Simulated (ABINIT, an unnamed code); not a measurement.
# Excitons of LiHF2 (R-3m): kernels and approximations, part 2 of 3

Aim: the absorption spectrum of LiHF2 (R-3m) with electron-hole interaction, and what each part of the kernel does.

ABINIT 10.8.3.22 (patched build) and the unnamed code; LDA and many-body steps on it, plane waves. Known limits of the many-body steps: not at the basis limit; bindings not settled in the k mesh.

So far. Step 5 (Excitons): The lowest state lies at 11.069 eV, 2.301 eV under the direct gap. Step 6 (Triplet (no exchange term)): The lowest triplet lies at 10.996 eV; without spin-orbit coupling triplets are dark, so no spectrum is read.

## 7. Beyond Tamm-Dancoff

Level of this step: Bethe-Salpeter equation on LDA with a scissors shift, plane waves, norm-conserving pseudopotentials (ABINIT).

run.abi reads:

```
acell 3*1.0 Angstrom
rprim 
  1.466983587415 0.846963369091 4.366688724100
  -1.466983587415 0.846963369091 4.366688724100
  0.000000000000 -1.693926738182 4.366688724100
ntypat 3
znucl 3 1 9
natom 4
typat 1 2 3 3
xred 
  0.000000000000 0.000000000000 0.000000000000
  0.500000000000 0.500000000000 0.500000000000
  0.413301880000 0.413301880000 0.413301880000
  0.586698120000 0.586698120000 0.586698120000
pp_dirpath "pseudos"
pseudos "Li.upf, H.upf, F.upf"
ecut 36
ngkpt 4 4 4
nshiftk 1
shiftk 0 0 0
kptopt 1
chksymbreak 0
istwfk *1
occopt 1
irdwfk 1
optdriver 99
bs_calctype 1
mbpt_sciss 5.065 eV
bs_loband 5
nband 11
bs_exchange_term 1
bs_coulomb_term 11
bs_coupling 1
bs_algorithm 1
bs_freq_mesh 0 17 0.1 eV
zcut 0.15 eV
ecuteps 3.6
ecutwfn 18
inclvkb 2
irdscr 1
indata_prefix "in"
outdata_prefix "out"
tmpdata_prefix "tmp"
```

On the command line:

```bash
abinit run.abi > log
```

Numbers of over 12 decimals in the logs are rounded to 6 here.

The log of the run:

```text
.Version 10.8.3.22 of ABINIT. v10.8.2 released Aug 2026.

 Symmetries : space group R-3 m (#166); Bravais hR (rhombohedral)
[... echo of the input left out ...]
== DATASET  1 ==================================================================
-   mpi_nproc: 1, omp_nthreads: -1 (-1 if OMP is not activated)

--- !DatasetInfo
iteration_state: {dtset: 1, }
dimensions: {natom: 4, nkpt: 13, mband: 11, nsppol: 1, nspinor: 1, nspden: 1, mpw: 813, }
cutoff_energies: {ecut:  18.0, pawecutdg:  -1.0, }
electrons: {nelect:   1.80000000E+01, charge:   0.00000000E+00, occopt:   1.00000000E+00, tsmear:   1.00000000E-02, }

 Exciton: Calculation of dielectric properties by solving the Bethe-Salpeter equation
 in frequency domain and reciprocal space on a transitions basis set.
 Based on a program developed by L. Reining, V. Olevano, F. Sottile,
 S. Albrecht, and G. Onida. Incorporated in ABINIT by M. Giantomassi.

.Using double precision arithmetic ; gwpc =  8

[... cell and pseudopotentials left out ...]
--------------------------------------------------------------------------------

 ==== K-mesh for the wavefunctions ====
 Number of points in the irreducible wedge :    13
[... list of points left out ...]
 Together with 12 symmetry operations and time-reversal symmetry
 yields    64 points in the full Brillouin Zone.

 ==== Q-mesh for the screening function ====
 Number of points in the irreducible wedge :    13
[... list of points left out ...]
 Together with 12 symmetry operations and time-reversal symmetry
 yields    64 points in the full Brillouin Zone.

 vcoul_init : cutoff-mode = AUXILIARY_FUNCTION
 q-points for optical limit:   1
     1)      0.000010    0.000020    0.000030
 setmesh: FFT mesh size selected  =    25x   25x   25
          total number of points  =        15625

[...]
q = (  0.000000  0.000000  0.750215) [r.l.u.]
 q = (  0.441209 -0.441209  0.000000) [r.l.u.]
 q = (  0.254732  0.254732 -0.509464) [r.l.u.]
 q = (  1.313322  1.313322  1.313322) [r.l.u.]
 Number of electrons calculated from density =   17.9604; Expected =   18.0000
 average of density, n =  0.081757
 r_s =    1.4293
 omega_plasma =   27.5816 [eV]

. Writing resonant excitonic Hamiltonian on file out_BSR; file size=   0.00 [Gb].
. Writing coupling excitonic Hamiltonian on file out_BSC; file size=   0.00 [Gb].
. Direct diagonalization of the full excitonic Hamiltonian, Matrix size= 1280
. Using LAPACK sequential version to solve FHv = ev with H positive definite.
 First excitonic eigenvalue:   11.07 [eV].
 Last  excitonic eigenvalue:   20.72 [eV].

 GW  direct gap      13.37  0.00 [eV]
 EXC direct gap      11.07  0.00 [eV]
 EXC binding energy   2.30  0.00 [eV]

 Excitonic eigenvalues up to the GW energy gap [eV]
641 ( 11.07  0.00)
642 ( 11.08  0.00)
643 ( 11.35  0.00)
[...]
669 ( 13.34  0.00)
670 ( 13.35  0.00)

 Macroscopic dielectric function:
 omega [eV] <KS_RPA_nlf>  <GW_RPA_nlf>  <BSE>
   0.0000   1.4069   0.0000   1.2856   0.0000   1.3587  -0.0000
   0.1000   1.4069   0.0001   1.2856   0.0000   1.3587   0.0001
   0.2000   1.4070   0.0002   1.2856   0.0001   1.3588   0.0001
[...]
0.8000   1.4088   0.0007   1.2862   0.0002   1.3600   0.0005
   0.9000   1.4094   0.0008   1.2864   0.0003   1.3604   0.0006

 Writing KS-RPA macroscopic dielectric function without local fields to file: out_RPA_NLF_MDF
 Writing GW-RPA macroscopic dielectric function without local fields to file: out_GW_NLF_MDF
 Writing EXC Macroscopic dielectric function to file: out_EXC_MDF

== END DATASET(S) ==============================================================
================================================================================

 -outvars: echo values of variables after computation  --------
           etotal      0.0000000000E+00
            nband          11
             nkpt          13
          spgroup         166
 [... the other variables as echoed above ...]

 Calculation completed.
```

Numbers from this step:

```yaml
direct_gap_of_the_transition_levels: 13.37 eV
transitions_in_the_window: 640
lowest_state: 11.07 eV
binding_of_the_lowest_state_below_the_direct_gap: 2.300 eV
coulomb_term_of_one_mesh_cell: 1.703 eV
```

The binding is 1.4 times the screened Coulomb term of one mesh cell (1.70 eV), so it is not shown settled.

The lowest state lies at 11.070 eV, 2.300 eV under the direct gap.

## 8. RPA with local fields (no direct term)

Changes to run.abi since step 7:

```diff
@@ -28,9 +28,9 @@
 mbpt_sciss 5.065 eV
-bs_loband 5
+bs_loband 4
 nband 11
 bs_exchange_term 1
-bs_coulomb_term 11
-bs_coupling 1
-bs_algorithm 1
-bs_freq_mesh 0 17 0.1 eV
+bs_coulomb_term 0
+bs_coupling 0
+bs_algorithm 2
+bs_freq_mesh 0 19 0.1 eV
 zcut 0.15 eV
@@ -40,2 +40,4 @@
 irdscr 1
+bs_haydock_niter 300
+bs_haydock_tol -0.02 0
 indata_prefix "in"
```

On the command line:

```bash
abinit run.abi > log
```

The log of the run:

```text
.Version 10.8.3.22 of ABINIT. v10.8.2 released Aug 2026.

 Symmetries : space group R-3 m (#166); Bravais hR (rhombohedral)
[... echo of the input left out ...]
== DATASET  1 ==================================================================
-   mpi_nproc: 1, omp_nthreads: -1 (-1 if OMP is not activated)

--- !DatasetInfo
iteration_state: {dtset: 1, }
dimensions: {natom: 4, nkpt: 13, mband: 11, nsppol: 1, nspinor: 1, nspden: 1, mpw: 813, }
cutoff_energies: {ecut:  18.0, pawecutdg:  -1.0, }
[...]
0.1000   1.4255   0.0001   1.3000   0.0000   1.2974   0.0000
   0.2000   1.4256   0.0002   1.3001   0.0001   1.2974   0.0001
[...]
0.8000   1.4274   0.0007   1.3007   0.0002   1.2980   0.0002
   0.9000   1.4280   0.0008   1.3009   0.0003   1.2982   0.0003

== END DATASET(S) ==============================================================
================================================================================

 -outvars: echo values of variables after computation  --------
           etotal      0.0000000000E+00
            nband          11
             nkpt          13
          spgroup         166
 [... the other variables as echoed above ...]

 Calculation completed.
```

Numbers from this step:

* direct gap of the transition levels: 13.37 eV
* transitions in the window: 768

The ε₂ has structure finer than the step of the table below, so its rows give means over 1 eV, whole bins alone (the curve runs from 0 to 18.9 eV). Peaks (eV: height): BSE 13.6: 0.512, 14.2: 0.601, 15.2: 1.36, 16.6: 1.06, 17.5: 1.78, 18.4: 1.94; no electron-hole interaction 13.6: 0.558, 14.2: 0.643, 15.2: 1.49, 16.6: 0.997, 17.5: 1.79, 18.3: 1.96; Kohn-Sham, no shift 8.5: 0.580, 9.1: 0.663, 10.1: 1.53, 13.3: 1.95, 14.9: 1.52.

Mean over the three Cartesian directions of q; broadening 0.15 eV; transition window only. Limits: finite bands, cutoff and mesh. ε₂ against photon energy; means over each step:

| photon energy (eV) | BSE | no electron-hole interaction | Kohn-Sham, no shift |
| --- | --- | --- | --- |
| 1 | 3.2e-4 | 3.2e-4 | 9.9e-4 |
| 2 | 6.4e-4 | 6.7e-4 | 0.00208 |
| 3 | 1.0e-3 | 0.00104 | 0.00338 |
| 4 | 0.00140 | 0.00145 | 0.00515 |
| 5 | 0.00189 | 0.00194 | 0.00782 |
| 6 | 0.00247 | 0.00257 | 0.0126 |
| 7 | 0.00323 | 0.00336 | 0.0240 |
| 8 | 0.00426 | 0.00445 | 0.163 |
| 9 | 0.00572 | 0.00599 | 0.445 |
| 10 | 0.00800 | 0.00844 | 0.948 |
| 11 | 0.0121 | 0.0128 | 1.02 |
| 12 | 0.0217 | 0.0234 | 1.14 |
| 13 | 0.117 | 0.131 | 1.65 |
| 14 | 0.411 | 0.449 | 1.08 |
| 15 | 0.807 | 0.908 | 1.16 |
| 16 | 0.878 | 1.03 | 0.484 |
| 17 | 1.10 | 1.09 | 0.192 |
| 18 | 1.66 | 1.68 | 0.114 |

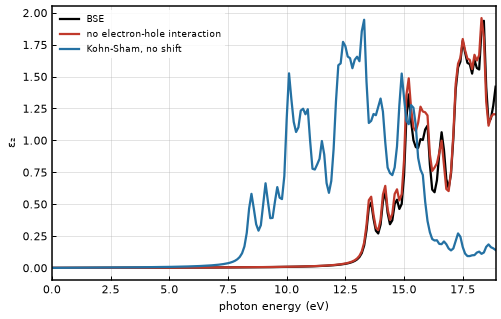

ε₂ against photon energy.

## 9. Dielectric constant by perturbation theory

This step: unnamed code; DFT, LDA, linear response to an electric field, plane waves, PAW.

The response to a uniform field gives ε∞, a yardstick for the screening that GW builds on its mesh.

input.yaml reads:

```yaml
crystal:
  lattice:
    - [1.4669835874, 0.8469633691, 4.3666887241]
    - [-1.4669835874, 0.8469633691, 4.3666887241]
    - [0.0, -1.6939267382, 4.3666887241]
  atoms:
    - { symbol: Li, position: [0.0, 0.0, 0.0] }
    - { symbol: H, position: [0.5, 0.5, 0.5] }
    - { symbol: F, position: [0.41330188, 0.41330188, 0.41330188] }
    - { symbol: F, position: [0.58669812, 0.58669812, 0.58669812] }
kpoints:
  mp_grid: { grid: [8, 8, 8] }
hamiltonian:
  xc: lda
scf:
  occupations: { method: fixed }
dielectric: {}
```

On the command line:

```bash
dft run input.yaml --threads 1 --pin off --max-ram 1382MiB --backend cpu --events-out ev --progress --plain --runs-dir out
```

The log of the run:

```text
Engine: dft, aarch64-unknown-linux-gnu
Pseudopotentials: kind: paw
Pseudopotential: Li, paw, valence charge 3, recommended cutoff 420 eV (normal), Li.paw
Pseudopotential: H, paw, valence charge 1, recommended cutoff 420 eV (normal), H.paw
Pseudopotential: F, paw, valence charge 7, recommended cutoff 420 eV (normal), F.paw
Functional definition: SPW92
  exchange = slater_x
  correlation = pw_c
[...]
site 1:
         0.39139    0.00000   -0.00000
         0.00000    0.39139   -0.00000
[...]
site 2:
[...]
0.00000    0.00000   -1.53621
    site 3:
        -0.72929    0.00000    0.00000
         0.00000   -0.72929    0.00000
         0.00000    0.00000   -1.53621
  Z* charge neutrality: 8.796e-6 e pre-enforcement
  k-mesh period / interband length: 23.5 Å / 0.76 Å = 30.99 at k = (0.0000, 0.0000, 0.0000), direct gap 8.289 eV — 14 or more, which is no proof of convergence
[key lines of the parts left out:]
SCF converged after 8 iterations
Free energy (F): -1808.767587 eV
Fermi energy:    -1.134736 eV
```

It took 54 s on 1 thread; peak memory 0.43 GiB.

The field response gives a mean ε∞ of 1.97, which the model screening below takes as its input.

## 10. Model screening

This step: ABINIT 10.8.3.22 (patched build); Bethe-Salpeter equation on LDA with a scissors shift, plane waves, norm-conserving pseudopotentials.

Changes to run.abi since step 8:

```diff
@@ -31,3 +31,3 @@
 bs_exchange_term 1
-bs_coulomb_term 0
+bs_coulomb_term 21
 bs_coupling 0
@@ -39,3 +39,4 @@
 inclvkb 2
-irdscr 1
+mdf_epsinf 1.96
+irdden 1
 bs_haydock_niter 300
```

On the command line:

```bash
abinit run.abi > log
```

The log of the run:

```text
.Version 10.8.3.22 of ABINIT. v10.8.2 released Aug 2026.

 Symmetries : space group R-3 m (#166); Bravais hR (rhombohedral)
[... echo of the input left out ...]
== DATASET  1 ==================================================================
-   mpi_nproc: 1, omp_nthreads: -1 (-1 if OMP is not activated)

--- !DatasetInfo
iteration_state: {dtset: 1, }
dimensions: {natom: 4, nkpt: 13, mband: 11, nsppol: 1, nspinor: 1, nspden: 1, mpw: 813, }
cutoff_energies: {ecut:  18.0, pawecutdg:  -1.0, }
[...]
0.1000   1.4255   0.0001   1.3000   0.0000   1.3744   0.0001
   0.2000   1.4256   0.0002   1.3001   0.0001   1.3745   0.0001
[...]
0.8000   1.4274   0.0007   1.3007   0.0002   1.3757   0.0005
   0.9000   1.4280   0.0008   1.3009   0.0003   1.3761   0.0006

== END DATASET(S) ==============================================================
================================================================================

 -outvars: echo values of variables after computation  --------
           etotal      0.0000000000E+00
            nband          11
             nkpt          13
          spgroup         166
 [... the other variables as echoed above ...]

 Calculation completed.
```

Numbers from this step:

```yaml
direct_gap_of_the_transition_levels: 13.37 eV
transitions_in_the_window: 768
coulomb_term_of_one_mesh_cell: 1.632 eV
```

The ε₂ has structure finer than the step of the table below, so its rows give means over 1 eV, whole bins alone (the curve runs from 0 to 18.9 eV). Peaks (eV: height): BSE 11.5: 4.22, 12.7: 1.68, 15.2: 2.17, 16.9: 0.951; no electron-hole interaction 13.6: 0.558, 14.2: 0.643, 15.2: 1.49, 16.6: 0.997, 17.5: 1.79, 18.3: 1.96; Kohn-Sham, no shift 8.5: 0.580, 9.1: 0.663, 10.1: 1.53, 13.3: 1.95, 14.9: 1.52.

Mean over the three Cartesian directions of q; broadening 0.15 eV; transition window only. Limits: finite bands, cutoff and mesh; exciton not shown settled in the k mesh. The ε₂ by photon energy; means over each step:

| photon energy (eV) | BSE | no electron-hole interaction | Kohn-Sham, no shift |
| --- | --- | --- | --- |
| 1 | 6.6e-4 | 3.2e-4 | 9.9e-4 |
| 2 | 0.00137 | 6.7e-4 | 0.00208 |
| 3 | 0.00219 | 0.00104 | 0.00338 |
| 4 | 0.00320 | 0.00145 | 0.00515 |
| 5 | 0.00455 | 0.00194 | 0.00782 |
| 6 | 0.00652 | 0.00257 | 0.0126 |
| 7 | 0.00960 | 0.00336 | 0.0240 |
| 8 | 0.0152 | 0.00445 | 0.163 |
| 9 | 0.0277 | 0.00599 | 0.445 |
| 10 | 0.0715 | 0.00844 | 0.948 |
| 11 | 1.13 | 0.0128 | 1.02 |
| 12 | 1.26 | 0.0234 | 1.14 |
| 13 | 1.25 | 0.131 | 1.65 |
| 14 | 0.581 | 0.449 | 1.08 |
| 15 | 1.35 | 0.908 | 1.16 |
| 16 | 0.553 | 1.03 | 0.484 |
| 17 | 0.833 | 1.09 | 0.192 |
| 18 | 0.687 | 1.68 | 0.114 |

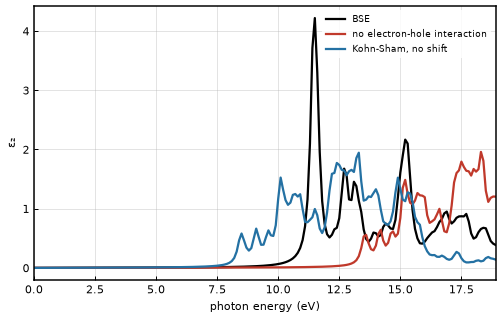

ε₂ against photon energy.

## 11. Empty states on the mesh, 6×6×6 mesh, 25 bands

This step: DFT, LDA, plane waves, norm-conserving pseudopotentials.

run.abi reads:

```
acell 3*1.0 Angstrom
rprim 
  1.466983587415 0.846963369091 4.366688724100
  -1.466983587415 0.846963369091 4.366688724100
  0.000000000000 -1.693926738182 4.366688724100
ntypat 3
znucl 3 1 9
natom 4
typat 1 2 3 3
xred 
  0.000000000000 0.000000000000 0.000000000000
  0.500000000000 0.500000000000 0.500000000000
  0.413301880000 0.413301880000 0.413301880000
  0.586698120000 0.586698120000 0.586698120000
pp_dirpath "pseudos"
pseudos "Li.upf, H.upf, F.upf"
ecut 36
ngkpt 6 6 6
nshiftk 1
shiftk 0.11 0.21 0.31
kptopt 3
chksymbreak 0
iscf -2
irdden 1
istwfk *1
nband 25
nbdbuf 4
tolwfr 1e-09
nstep 60
prtvol 0
indata_prefix "in"
outdata_prefix "out"
tmpdata_prefix "tmp"
```

On the command line:

```bash
abinit run.abi > log
```

The log of the run:

```text
.Version 10.8.3.22 of ABINIT. v10.8.2 released Aug 2026.

 Symmetries : space group R-3 m (#166); Bravais hR (rhombohedral)
[... echo of the input left out ...]
== DATASET  1 ==================================================================
-   mpi_nproc: 1, omp_nthreads: -1 (-1 if OMP is not activated)

--- !DatasetInfo
iteration_state: {dtset: 1, }
dimensions: {natom: 4, nkpt: 216, mband: 25, nsppol: 1, nspinor: 1, nspden: 1, mpw: 2295, }
cutoff_energies: {ecut:  36.0, pawecutdg:  -1.0, }
[...]
-0.10864    0.19759    0.36939    0.51640    0.58117    0.63003    0.63024    0.75831
   0.77293    0.84918    0.91834    0.92419    0.98954    0.99424    1.02588    1.07134
   1.18915
 prteigrs : prtvol=0 or 1, do not print more k-points.

== END DATASET(S) ==============================================================
================================================================================

 -outvars: echo values of variables after computation  --------
            nband          25
             nkpt         216
          spgroup         166
 [... the other variables as echoed above ...]

 Calculation completed.
```

This step gave:

| Item | Value |
| --- | --- |
| gap | 8.142 eV |
| k of the valence top | -0.4817, -0.465, -0.4483 |
| k of the conduction bottom | 0.0183, 0.035, 0.0517 |
| least direct gap | 8.333 eV |
| k points computed | 216 |
| lowest point of the top converged band, above the valence top | 27.70 eV |

On this mesh the gap is 8.142 eV.

## 12. Denser, shifted k mesh (6×6×6)

This step: Bethe-Salpeter equation on LDA with a scissors shift, plane waves, norm-conserving pseudopotentials.

Changes to run.abi since step 11:

```diff
@@ -22,10 +22,23 @@
 chksymbreak 0
-iscf -2
+istwfk *1
+occopt 1
+irdwfk 1
+optdriver 99
+bs_calctype 1
+mbpt_sciss 5.065 eV
+bs_loband 4
+nband 11
+bs_exchange_term 1
+bs_coulomb_term 21
+bs_coupling 0
+bs_algorithm 2
+bs_freq_mesh 0 19 0.1 eV
+zcut 0.15 eV
+ecuteps 3
+ecutwfn 18
+inclvkb 2
+mdf_epsinf 1.96
 irdden 1
-istwfk *1
-nband 25
-nbdbuf 4
-tolwfr 1e-09
-nstep 60
-prtvol 0
+bs_haydock_niter 300
+bs_haydock_tol -0.02 0
 indata_prefix "in"
```

On the command line:

```bash
abinit run.abi > log
```

The log of the run:

```text
.Version 10.8.3.22 of ABINIT. v10.8.2 released Aug 2026.

 Symmetries : space group R-3 m (#166); Bravais hR (rhombohedral)
[... echo of the input left out ...]
== DATASET  1 ==================================================================
-   mpi_nproc: 1, omp_nthreads: -1 (-1 if OMP is not activated)

--- !DatasetInfo
iteration_state: {dtset: 1, }
dimensions: {natom: 4, nkpt: 216, mband: 11, nsppol: 1, nspinor: 1, nspden: 1, mpw: 812, }
cutoff_energies: {ecut:  18.0, pawecutdg:  -1.0, }
[...]
0.1000   1.4202   0.0001   1.2968   0.0000   1.3861   0.0001
   0.2000   1.4203   0.0002   1.2969   0.0001   1.3862   0.0001
[...]
0.8000   1.4221   0.0007   1.2975   0.0002   1.3876   0.0006
   0.9000   1.4226   0.0008   1.2976   0.0003   1.3880   0.0006

== END DATASET(S) ==============================================================
================================================================================

 -outvars: echo values of variables after computation  --------
           etotal      0.0000000000E+00
            nband          11
             nkpt         216
          spgroup         166
 [... the other variables as echoed above ...]

 Calculation completed.
```

This step gave:

```
direct gap of the transition levels : 13.40 eV
transitions in the window           : 2592
Coulomb term of one mesh cell       : 1.088 eV
```

(Part 2 of 3 ends here.)

[Paths, hosts, dates, memory and timing lines, banners, echoed tables and standing remarks are left out of the program output.]

[Logs are printed without paths, hosts, clocks, repeated set-up lines and the standing remarks that a program may print on its own settings, such as how far it seeks lower states.]

[Runs of the session that timed out or met a known fault of the program may be left out.]

[Hosts, paths, dates, database ids (printed as entryN), source tags and the programs' standing remarks are cut or masked in the printed files.]

[G0W0 gaps are taken among the corrected bands and points alone; a level outside them can change the order at an edge.]

[Where the unnamed code stands beside ABINIT at settings called matched, ABINIT's density can come from a denser mesh and the files from another edition; pairs whose starting gaps differed by over 0.03 eV were left out, so agreement reads better than it is.]
